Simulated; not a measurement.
# ZrTiGe4: what a guessed cell relaxes into, part 2 of 4

Where does this trial cell of ZrTiGe4 go when cell and atoms are let free?

DFT PBE, scalar-relativistic, plane waves, PAW. The steps go on from the part before.

**3. Rough relaxation on the coarse mesh**

Input file input.yaml:

```yaml
crystal:
  lattice:
    - [0.0, 4.5044224, 4.57824802]
    - [2.62619662, 0.0, 4.57824802]
    - [2.62619662, 4.5044224, 0.0]
  atoms:
    - { symbol: Zr, position: [0.5, 0.5, 0.5] }
    - { symbol: Ti, position: [0.75, 0.75, 0.75] }
    - { symbol: Ge, position: [0.08262796, 0.41737204, 0.08262796] }
    - { symbol: Ge, position: [0.16737204, 0.83262796, 0.16737204] }
    - { symbol: Ge, position: [0.83262796, 0.16737204, 0.83262796] }
    - { symbol: Ge, position: [0.41737204, 0.08262796, 0.41737204] }
basis:
  ecutwfc: 420
kpoints:
  mp_grid: { grid: [4, 4, 4] }
hamiltonian:
  xc: pbe
scf:
  occupations: { method: gaussian, width: 0.1 }
  lower_state_search: "off"
output:
  forces: true
  stress: true
  eigenvalues: true
relax:
  adjacent_minimum: "off"
  f_tol: 0.04
  max_steps: 70
  cell: { stress_tol: 0.4 }
```

The run is started by

```bash
> dft run input.yaml --threads 1 --pin off --max-ram 2560MiB --backend cpu --events-out ev --progress --plain --runs-dir out
```

Standard output:

```text
Warning: RAYON_NUM_THREADS=1 ignored (pool sized by the plan → 1); use --threads N
Engine: dft, x86_64-unknown-linux-gnu
Pseudopotentials: kind: paw
Pseudopotential: Zr, paw, valence charge 12, recommended cutoff 420 eV (normal), Zr.paw
Pseudopotential: Ti, paw, valence charge 12, recommended cutoff 420 eV (normal), Ti.paw
Pseudopotential: Ge, paw, valence charge 14, recommended cutoff 420 eV (normal), Ge.paw
Functional definition: PBE
  parameter kappa = 0.804
  parameter beta = 0.06672455060314922
  exchange = pbe_x(kappa = kappa, mu = beta*pi^2/3)
  correlation = pbe_c(beta = beta)
Crystal: 6 atoms, lattice volume = 108.317 Å³
Basis set: ecut = 420 eV, 2133 PW (Γ), exchange–correlation on 90×72×72 points (8 copies of the dense FFT grid, shifted against one another)
Bands: 48, of which v1, the nominal top of the filled ones, is band 40 counted from 1 (39 counted from 0)
Symmetry: 4 space group operations
Space group: F222 (ITA 22), of the structure as read, at distance tolerance 4.8e-5 Å
k-points: 18 of 64 (time reversal used)
Non-local potential: Zr, projectors of the file, l = 0: 3, l = 1: 2, l = 2: 2, l = 3: 2
Non-local potential: Ti, projectors of the file, l = 0: 3, l = 1: 2, l = 2: 3, l = 3: 1
Non-local potential: Ge, projectors of the file, l = 0: 2, l = 1: 2, l = 2: 3, l = 3: 1
PAW form: soft (Blöchl's): semilocal exchange-correlation on the pseudo side does not see the compensation charge
PAW one-centre angular grid: Zr, 590 points (default); XC on 64 Gauss nodes
PAW one-centre angular grid: Ti, 590 points (default); XC on 64 Gauss nodes
PAW one-centre angular grid: Ge, 590 points (default); XC on 64 Gauss nodes
Initial density: superposition of atomic densities (neutral atoms: chi_scale 0, normalization atom), corrected by the library's trained network
Initial wavefunctions: pseudopotential atomic-orbital guess
Functional: x = pbe(κ = 0.804, μ = 0.2195149727645171), c = pbe(β = 0.06672455060314922)
SCF iter   1: F=—  HF=-23866.251397 eV  |F-HF|=—  |Δ(HF+E_count)|=         —  Δρ=5.81e-3  dr2=6.35e-2  ethr=1.77e-3  ⟨swp⟩=5.9  Hψ=3482  notcnv=0  defer=1
preconditioner: auto → Resta (q_TF=auto, 2.594 Å⁻¹)  ε∞=3.3  [insulator: Δε(μ)=0.174 eV  Ē_g=19.646 eV  σ=0.100 eV  W_gap=0.68  n_scr=34 (ndim 8)  ℏωp=29.9 eV  f_vac=0.000  D(μ)=0.85/eV (n_scr^D=0)  ε∞_Penn≈3.3]
SCF iter   2: F=—  HF=-23866.247047 eV  |F-HF|=—  |Δ(HF+E_count)|=   4.35e-3  Δρ=2.78e-3  dr2=1.41e-2  ethr=7.93e-5  ⟨swp⟩=1.0  Hψ=1008  notcnv=0  defer=1
SCF iter   3: F=—  HF=-23866.246299 eV  |F-HF|=—  |Δ(HF+E_count)|=   7.47e-4  Δρ=3.81e-4  dr2=1.27e-4  ethr=1.76e-5  ⟨swp⟩=1.9  Hψ=894  notcnv=0  defer=1
SCF iter   4: F=—  HF=-23866.246283 eV  |F-HF|=—  |Δ(HF+E_count)|=   1.66e-5  Δρ=1.38e-4  dr2=1.32e-5  ethr=1.59e-7  ⟨swp⟩=2.0  Hψ=1507  notcnv=0  defer=1
SCF iter   5: F=—  HF=-23866.246283 eV  |F-HF|=—  |Δ(HF+E_count)|=   2.95e-8  Δρ=4.13e-5  dr2=1.42e-6  ethr=1.65e-8  ⟨swp⟩=2.0  Hψ=1403  notcnv=0  defer=1
SCF iter   6: F=-23866.246283 eV  HF=-23866.246283 eV  |F-HF|=7.35e-10  |Δ(HF+E_count)|=   4.30e-7  Δρ=5.51e-6  dr2=1.90e-8  ethr=1.25e-10  ⟨swp⟩=7.0  Hψ=3710  notcnv=0
SCF 1 converged in 6 iterations: F = -23866.246283 eV  dr2 = 1.90e-8
relax step   1: F+E_penalty+E_count = -23866.24628307 eV  Δ(F+E_penalty+E_count) = +0.000e0 eV  max|allowed force component| = 9.335e-2 eV/Å  Δτ_max = 0.0000 Å  P = -4.236 GPa  Ω = 108.317 Å³  (6 SCF iters, dr2 threshold 1.00e-7 eV, accepted)
Crystal: 6 atoms, lattice volume = 98.170 Å³
Basis set: ecut = 420 eV, 1933 PW (Γ), exchange–correlation on 90×72×72 points (8 copies of the dense FFT grid, shifted against one another)
Initial density: handed on by an earlier stage of this run
Initial wavefunctions: those handed on with the density
iter 1 solved again at ethr=2.04e-4 eV; its pass at ethr=3.10e-3 eV (dr2=1.63e-1 eV) is discarded
SCF iter   1: F=—  HF=-23866.219416 eV  |F-HF|=—  |Δ(HF+E_count)|=         —  Δρ=7.84e-3  dr2=1.62e-1  ethr=2.04e-4  ⟨swp⟩=1.0  Hψ=3795  notcnv=0
preconditioner: auto → Resta (q_TF=auto, 2.637 Å⁻¹)  ε∞=3.5  [insulator: Δε(μ)=0.126 eV  Ē_g=19.884 eV  σ=0.100 eV  W_gap=0.54  n_scr=34 (ndim 8)  ℏωp=31.4 eV  f_vac=0.000  D(μ)=1.20/eV (n_scr^D=4)  ε∞_Penn≈3.5]
SCF iter   2: F=—  HF=-23866.187191 eV  |F-HF|=—  |Δ(HF+E_count)|=   3.22e-2  Δρ=3.27e-3  dr2=2.39e-2  ethr=2.03e-4  ⟨swp⟩=2.1  Hψ=1100  notcnv=0
SCF iter   3: F=—  HF=-23866.181600 eV  |F-HF|=—  |Δ(HF+E_count)|=   5.59e-3  Δρ=7.32e-4  dr2=6.47e-4  ethr=2.99e-5  ⟨swp⟩=2.0  Hψ=1046  notcnv=0
SCF iter   4: F=—  HF=-23866.181413 eV  |F-HF|=—  |Δ(HF+E_count)|=   1.87e-4  Δρ=2.52e-4  dr2=5.44e-5  ethr=8.08e-7  ⟨swp⟩=2.0  Hψ=1442  notcnv=0
SCF iter   5: F=—  HF=-23866.181409 eV  |F-HF|=—  |Δ(HF+E_count)|=   4.25e-6  Δρ=6.31e-5  dr2=2.90e-6  ethr=6.81e-8  ⟨swp⟩=2.0  Hψ=1568  notcnv=0
SCF iter   6: F=-23866.181410 eV  HF=-23866.181410 eV  |F-HF|=9.25e-9  |Δ(HF+E_count)|=   7.94e-7  Δρ=8.57e-6  dr2=6.79e-8  ethr=7.50e-10  ⟨swp⟩=5.8  Hψ=3201  notcnv=0
SCF 2 converged in 6 iterations: F = -23866.181410 eV  dr2 = 6.79e-8
relax step   2: F+E_penalty+E_count = -23866.18140963 eV  Δ(F+E_penalty+E_count) = +6.487e-2 eV  max|allowed force component| = 2.671e-1 eV/Å  Δτ_max = 0.0374 Å  P = +6.925 GPa  Ω = 98.170 Å³  energy of the carried Pulay correction = +2.068e-3 eV  (6 SCF iters, dr2 threshold 6.00e-7 eV, rejected (line search))
Crystal: 6 atoms, lattice volume = 104.310 Å³
Basis set: ecut = 420 eV, 2049 PW (Γ), exchange–correlation on 90×72×72 points (8 copies of the dense FFT grid, shifted against one another)
iter 1 solved again at ethr=1.00e-4 eV; its pass at ethr=3.10e-3 eV (dr2=8.03e-2 eV) is discarded
SCF iter   1: F=—  HF=-23866.327832 eV  |F-HF|=—  |Δ(HF+E_count)|=         —  Δρ=5.44e-3  dr2=8.03e-2  ethr=1.00e-4  ⟨swp⟩=1.1  Hψ=4470  notcnv=0
preconditioner: auto → Resta (q_TF=auto, 2.610 Å⁻¹)  ε∞=3.3  [insulator: Δε(μ)=0.154 eV  Ē_g=19.946 eV  σ=0.100 eV  W_gap=0.65  n_scr=34 (ndim 8)  ℏωp=30.4 eV  f_vac=0.000  D(μ)=0.89/eV (n_scr^D=0)  ε∞_Penn≈3.3]
SCF iter   2: F=—  HF=-23866.312093 eV  |F-HF|=—  |Δ(HF+E_count)|=   1.57e-2  Δρ=2.21e-3  dr2=1.09e-2  ethr=1.00e-4  ⟨swp⟩=2.0  Hψ=986  notcnv=0
SCF iter   3: F=—  HF=-23866.309568 eV  |F-HF|=—  |Δ(HF+E_count)|=   2.53e-3  Δρ=5.83e-4  dr2=4.64e-4  ethr=1.36e-5  ⟨swp⟩=2.8  Hψ=1368  notcnv=0
SCF iter   4: F=—  HF=-23866.309421 eV  |F-HF|=—  |Δ(HF+E_count)|=   1.47e-4  Δρ=1.94e-4  dr2=4.20e-5  ethr=5.80e-7  ⟨swp⟩=2.0  Hψ=1441  notcnv=0
SCF iter   5: F=—  HF=-23866.309408 eV  |F-HF|=—  |Δ(HF+E_count)|=   1.34e-5  Δρ=4.89e-5  dr2=1.78e-6  ethr=5.25e-8  ⟨swp⟩=2.0  Hψ=1559  notcnv=0
SCF iter   6: F=—  HF=-23866.309408 eV  |F-HF|=—  |Δ(HF+E_count)|=   3.30e-7  Δρ=6.93e-6  dr2=4.10e-8  ethr=2.22e-9  ⟨swp⟩=2.9  Hψ=1580  notcnv=0
SCF iter   7: F=-23866.309408 eV  HF=-23866.309408 eV  |F-HF|=6.84e-10  |Δ(HF+E_count)|=   1.04e-8  Δρ=1.19e-6  dr2=1.24e-9  ethr=4.80e-12  ⟨swp⟩=5.1  Hψ=3410  notcnv=0
SCF 3 converged in 7 iterations: F = -23866.309408 eV  dr2 = 1.24e-9
relax step   3: F+E_penalty+E_count = -23866.30940822 eV  Δ(F+E_penalty+E_count) = -6.313e-2 eV  max|allowed force component| = 4.906e-2 eV/Å  Δτ_max = 0.0144 Å  P = -0.379 GPa  Ω = 104.310 Å³  energy of the carried Pulay correction = +7.928e-4 eV  (7 SCF iters, accepted)
Crystal: 6 atoms, lattice volume = 103.867 Å³
iter 1 solved again at ethr=4.96e-7 eV; its pass at ethr=3.10e-3 eV (dr2=3.97e-4 eV) is discarded
SCF iter   1: F=—  HF=-23866.310432 eV  |F-HF|=—  |Δ(HF+E_count)|=         —  Δρ=5.36e-4  dr2=4.15e-4  ethr=4.96e-7  ⟨swp⟩=2.2  Hψ=3668  notcnv=0
preconditioner: auto → Resta (q_TF=auto, 2.612 Å⁻¹)  ε∞=3.4  [insulator: Δε(μ)=0.154 eV  Ē_g=19.839 eV  σ=0.100 eV  W_gap=0.64  n_scr=34 (ndim 8)  ℏωp=30.5 eV  f_vac=0.000  D(μ)=0.91/eV (n_scr^D=0)  ε∞_Penn≈3.4]
SCF iter   2: F=—  HF=-23866.310346 eV  |F-HF|=—  |Δ(HF+E_count)|=   8.58e-5  Δρ=2.62e-4  dr2=7.23e-5  ethr=4.96e-7  ⟨swp⟩=2.0  Hψ=973  notcnv=0
SCF iter   3: F=—  HF=-23866.310331 eV  |F-HF|=—  |Δ(HF+E_count)|=   1.50e-5  Δρ=5.73e-5  dr2=2.61e-6  ethr=9.03e-8  ⟨swp⟩=3.0  Hψ=1572  notcnv=0
iter 4 did not close the SCF: its close was put off for the readings that it lacked (scf_convergence_deferred on its scf_iter line)
SCF iter   4: F=-23866.310330 eV  HF=-23866.310330 eV  |F-HF|=1.05e-7  |Δ(HF+E_count)|=   9.92e-7  Δρ=1.84e-5  dr2=2.54e-7  ethr=3.27e-9  ⟨swp⟩=2.0  Hψ=1441  notcnv=0
iter 5 did not close the SCF: its close was put off for the readings that it lacked (scf_convergence_deferred on its scf_iter line)
SCF iter   5: F=-23866.310330 eV  HF=-23866.310330 eV  |F-HF|=2.34e-9  |Δ(HF+E_count)|=   1.95e-8  Δρ=4.48e-6  dr2=1.57e-8  ethr=3.18e-10  ⟨swp⟩=2.0  Hψ=1432  notcnv=0
SCF iter   6: F=-23866.310330 eV  HF=-23866.310330 eV  |F-HF|=9.09e-11  |Δ(HF+E_count)|=   2.36e-9  Δρ=4.93e-7  dr2=1.71e-10  ethr=1.97e-11  ⟨swp⟩=1.3  Hψ=2472  notcnv=0
SCF 4 converged in 6 iterations: F = -23866.310330 eV  dr2 = 1.71e-10
relax step   4: F+E_penalty+E_count = -23866.31033018 eV  Δ(F+E_penalty+E_count) = -9.220e-4 eV  max|allowed force component| = 2.196e-2 eV/Å  Δτ_max = 0.0078 Å  P = +0.046 GPa  Ω = 103.867 Å³  energy of the carried Pulay correction = +8.823e-4 eV  (6 SCF iters, dr2 threshold 6.00e-7 eV, accepted)
Initial wavefunctions: pseudopotential atomic-orbital guess (no wavefunctions were taken with the density)
iter 1 solved again at ethr=7.02e-9 eV; its pass at ethr=3.10e-3 eV (dr2=5.62e-6 eV) is discarded
SCF iter   1: F=—  HF=-23866.309452 eV  |F-HF|=—  |Δ(HF+E_count)|=         —  Δρ=3.37e-5  dr2=1.96e-7  ethr=7.02e-9  ⟨swp⟩=3.1  Hψ=5850  notcnv=0
preconditioner: auto → Resta (q_TF=auto, 2.612 Å⁻¹)  ε∞=3.4  [insulator: Δε(μ)=0.152 eV  Ē_g=19.846 eV  σ=0.100 eV  W_gap=0.64  n_scr=34 (ndim 8)  ℏωp=30.5 eV  f_vac=0.000  D(μ)=0.92/eV (n_scr^D=0)  ε∞_Penn≈3.4]
SCF iter   2: F=—  HF=-23866.309447 eV  |F-HF|=—  |Δ(HF+E_count)|=   4.34e-6  Δρ=2.44e-5  dr2=2.19e-7  ethr=2.45e-10  ⟨swp⟩=2.0  Hψ=1582  notcnv=0
SCF iter   3: F=—  HF=-23866.309447 eV  |F-HF|=—  |Δ(HF+E_count)|=   1.28e-7  Δρ=8.33e-6  dr2=2.37e-8  ethr=2.45e-10  ⟨swp⟩=3.0  Hψ=1622  notcnv=0
iter 4 did not close the SCF: its close was put off for the readings that it lacked (scf_convergence_deferred on its scf_iter line)
SCF iter   4: F=-23866.309447 eV  HF=-23866.309447 eV  |F-HF|=2.11e-10  |Δ(HF+E_count)|=   3.49e-9  Δρ=8.73e-7  dr2=3.66e-10  ethr=2.96e-11  ⟨swp⟩=2.0  Hψ=1442  notcnv=0
iter 5 did not close the SCF: its close was put off for the readings that it lacked (scf_convergence_deferred on its scf_iter line)
SCF iter   5: F=-23866.309447 eV  HF=-23866.309447 eV  |F-HF|=1.82e-11  |Δ(HF+E_count)|=  3.60e-10  Δρ=1.83e-7  dr2=1.56e-11  ethr=1.00e-12  ⟨swp⟩=2.0  Hψ=1224  notcnv=0
SCF iter   6: F=-23866.309447 eV  HF=-23866.309447 eV  |F-HF|=0.00e0  |Δ(HF+E_count)|=  2.55e-11  Δρ=2.75e-8  dr2=3.27e-13  ethr=1.00e-12  ⟨swp⟩=1.7  Hψ=1818  notcnv=0
SCF 5 converged in 6 iterations: F = -23866.309447 eV  dr2 = 3.27e-13
relax step   5: F+E_penalty+E_count = -23866.30944738 eV  Δ(F+E_penalty+E_count) = +8.828e-4 eV  max|allowed force component| = 2.196e-2 eV/Å  Δτ_max = 0.0000 Å  P = +0.048 GPa  Ω = 103.867 Å³  stress off target by 2.56e-1 GPa  SCF on the basis re-selected at this cell (its energy is not comparable with the rows above)  (6 SCF iters)
basis re-selected at this cell: Δ(F+E_penalty+E_count) = +8.828e-4 eV, ΔP = +0.002 GPa vs the last step (what re-selecting the basis moved, of the pressure what is left beyond the Pulay correction that the steps carried, after the strain that the cell walked since its last selection, with what the two solves' SCF thresholds leave and, on support functions, any second-order correction that the steps lacked; it is no measure of the basis error at this ecutwfc). This SCF's stress stands 2.56e-1 GPa from its target on what of the cell is left free (relax.cell.stress_tol is 4.00e-1 GPa) and its largest allowed force component is 2.20e-2 eV/Å (relax.f_tol is 4.00e-2 eV/Å): within both
SCF converged after 6 iterations
Free energy (F): -23866.309447 eV
Harris-Foulkes:  -23866.309447 eV  (|F-HF|=0.00e0)
Internal energy: -23866.304842 eV  (E = F + TS)
E sigma→0 (E₀):  -23866.307144 eV
Entropy (-TS):   -0.004606 eV (-0.768 meV/atom)
Fermi energy:    13.560772 eV
--- Per-component energies (eV) ---
  E_band       = -564.975438
  E_kinetic    = 1054.819426
  E_local      = -9626.028493  (includes V_loc(G=0)·N_el)
  E_nonlocal   = 1758.912491
  E_hartree    = 4160.484395
  E_xc         = -565.327232
  E_vxc        = -576.715768  (∫ρ·V_xc dr)
  E_paw        = -12078.007788  (= ΣΔE_a)
  E_vpaw       = -1496.933379  (= ΣTr[D̂ρ^β])
  E_aug_tail   = 0.001517  (compensation charges beyond the density's cutoff)
  E_ewald      = -8571.159158
  E_smearing   = -0.004606  (= −TS)
  E_closure    = 0.000000  (closes the sum)
  Σ components = -23866.309447   (vs F -23866.309447, Δ=0.00e0)
--- Forces (eV/Å), atoms counted from 1 ---
  atom   1  Zr     0.00000000     0.00000000     0.00000000
  atom   2  Ti     0.00000000     0.00000000     0.00000000
  atom   3  Ge    -0.00000000    -0.00696626    -0.00000000
  atom   4  Ge     0.00000000    -0.02196030     0.00000000
  atom   5  Ge     0.00000000     0.02196030     0.00000000
  atom   6  Ge     0.00000000     0.00696626    -0.00000000
  max |Σ_I F_I| component: 0.00e0 eV/Å
--- Stress (GPa, compression-positive) ---
       -0.202903       0.000000       0.000000
        0.000000       0.255561       0.000000
        0.000000       0.000000       0.090637
  P = ⅓ Tr σ = 0.0478 GPa (0.478 kbar)
--- Band table (eV; the first three rows and the last of 18) ---
  k-point 0: bands = ["-43.3711", "-34.9345", "-19.6670", "-19.6401", "-19.6351", "-13.0989", "-13.0894", "-13.0646", "-10.9071", "-10.8880", "-10.8514", "-10.8483", "-10.8267", "-10.8123", "-10.8121", "-10.8116", "-10.8069", "-10.7933", "-10.7731", "-10.7598", "-10.7591", "-10.7541", "-10.7527", "-10.7431", "-10.7413", "-10.7382", "-10.7289", "-10.7028", "1.2263", "6.0225", "6.3030", "8.2358", "8.7595", "9.1334", "9.9829", "11.3882", "11.5531", "11.5681", "12.0546", "12.3051", "12.6134", "15.3156", "15.5440", "15.9207", "16.2515", "17.0346", "17.3132", "17.3318"]
  k-point 1: bands = ["-43.3711", "-34.9344", "-19.6677", "-19.6409", "-19.6350", "-13.1109", "-13.0927", "-13.0608", "-10.9059", "-10.8930", "-10.8585", "-10.8407", "-10.8298", "-10.8259", "-10.8121", "-10.8064", "-10.7974", "-10.7875", "-10.7751", "-10.7643", "-10.7574", "-10.7543", "-10.7527", "-10.7443", "-10.7393", "-10.7283", "-10.7275", "-10.7086", "1.7956", "5.4344", "5.6293", "7.1229", "9.2068", "9.7662", "10.5330", "10.9458", "11.6608", "12.1482", "12.3906", "12.5192", "13.1868", "14.7641", "15.4303", "15.6898", "16.1248", "16.2004", "16.8533", "17.3490"]
  k-point 2: bands = ["-43.3710", "-34.9342", "-19.6685", "-19.6416", "-19.6350", "-13.1224", "-13.0945", "-13.0587", "-10.8983", "-10.8910", "-10.8835", "-10.8508", "-10.8294", "-10.8238", "-10.8105", "-10.8037", "-10.7834", "-10.7811", "-10.7737", "-10.7680", "-10.7594", "-10.7531", "-10.7457", "-10.7423", "-10.7405", "-10.7364", "-10.7230", "-10.7095", "2.9336", "3.9962", "5.1913", "7.0140", "9.0748", "9.2221", "10.8901", "11.2948", "11.6470", "12.3469", "13.4432", "13.7416", "14.2464", "14.8368", "14.9745", "15.3780", "15.4714", "15.8997", "16.2255", "17.3578"]
  k-point 17: bands = ["-43.3710", "-34.9341", "-19.6683", "-19.6430", "-19.6344", "-13.1371", "-13.1037", "-13.0549", "-10.9013", "-10.8996", "-10.8640", "-10.8599", "-10.8160", "-10.8102", "-10.7901", "-10.7891", "-10.7866", "-10.7822", "-10.7793", "-10.7683", "-10.7495", "-10.7489", "-10.7482", "-10.7432", "-10.7402", "-10.7399", "-10.7313", "-10.7246", "2.9141", "3.0850", "7.1205", "7.2150", "8.9612", "9.0462", "10.6524", "10.8050", "11.8999", "12.0840", "12.5880", "12.7948", "14.3815", "14.4850", "16.0644", "16.1988", "16.3755", "16.3949", "16.5405", "16.5508"]
--- Relaxed structure (4 steps of the walk, 3 accepted, 1 SCFs on fresh bases) ---
  F+E_penalty+E_count = -23866.30944738 eV   max|allowed force component| = 2.196e-2 eV/Å   (the final SCF, on the basis selected at the relaxed cell)
  cell:  # Å, volume = 103.8675 Å³
    - [0.0, 4.4413490427258155, 4.508471797072836]
    - [2.593614290443157, 0.0, 4.508471797072836]
    - [2.593614290443157, 4.4413490427258155, 0.0]
  atoms:
    - { symbol: Zr, position: [0.5, 0.5, 0.5] }
    - { symbol: Ti, position: [0.75, 0.75, 0.7499999999999998] }
    - { symbol: Ge, position: [0.08509784440859233, 0.41490215559140764, 0.08509784440859236] }
    - { symbol: Ge, position: [0.16762280487449943, 0.8323771951255006, 0.16762280487449943] }
    - { symbol: Ge, position: [0.8323771951255003, 0.16762280487449965, 0.8323771951255003] }
    - { symbol: Ge, position: [0.41490215559140764, 0.08509784440859236, 0.41490215559140764] }
```

Wall time 80 s (1 thread of Intel Xeon at 2.50GHz (Skylake/Cascade Lake), shared host); peak memory 0.45 GiB.

Relaxation path:

| step | energy from step 1 (eV/cell) | largest force component (eV/Å) | pressure (GPa) | volume (Å³) |
| --- | --- | --- | --- | --- |
| 1 | 0.0000 | 0.0933 | -4.24 | 108.32 |
| 2 | 0.0649 | 0.2671 | 6.92 | 98.17 |
| 3 | -0.0631 | 0.0491 | -0.38 | 104.31 |
| 4 | -0.0640 | 0.0220 | 0.05 | 103.87 |
| 5 | -0.0632 | 0.0220 | 0.05 | 103.87 |

Step 1 is the start. Step 5 repeats the geometry before it on a plane-wave basis chosen anew for that cell, so its energy need not be comparable with the rows above. Step 2 was tried and not accepted.

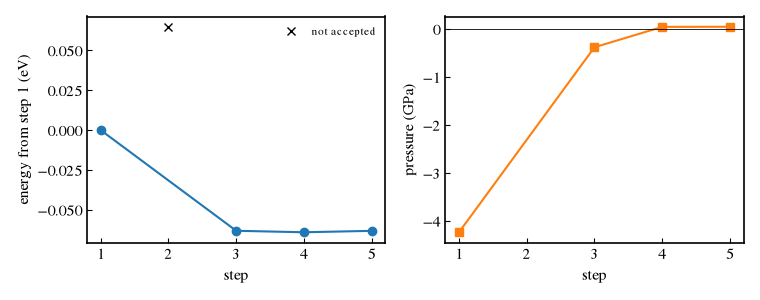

Energy and pressure along the relaxation.

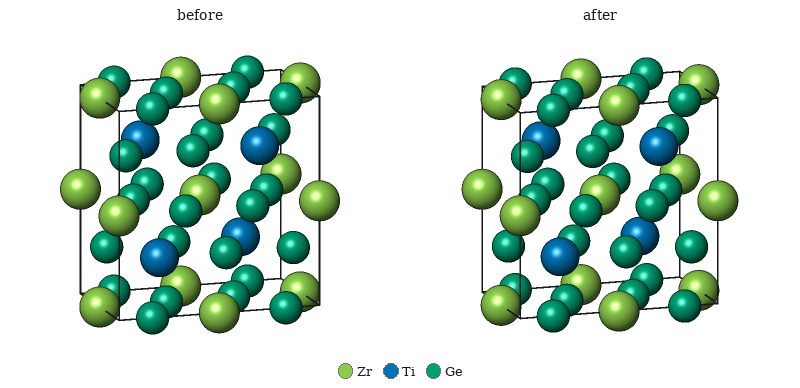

The structure before (left) and after (right) the relaxation, drawn at the same scale.

Lengths and angles in the start's conventional setting:

|  | before | after | change |
| --- | --- | --- | --- |
| a (Å) | 5.252 | 5.187 | -1.2 % |
| b (Å) | 9.009 | 8.883 | -1.4 % |
| c (Å) | 9.156 | 9.017 | -1.5 % |
| volume (Å³/atom) | 18.05 | 17.31 | -4.1 % |
| shortest distance (Å) | 2.742 | 2.702 | -1.5 % |
| space group (0.01 Å) | F222 | F222 | same |

Forces and stress were held to the start's 4 operations: a distortion of lower symmetry was not tested.

(Continued in part 3 of 4.)
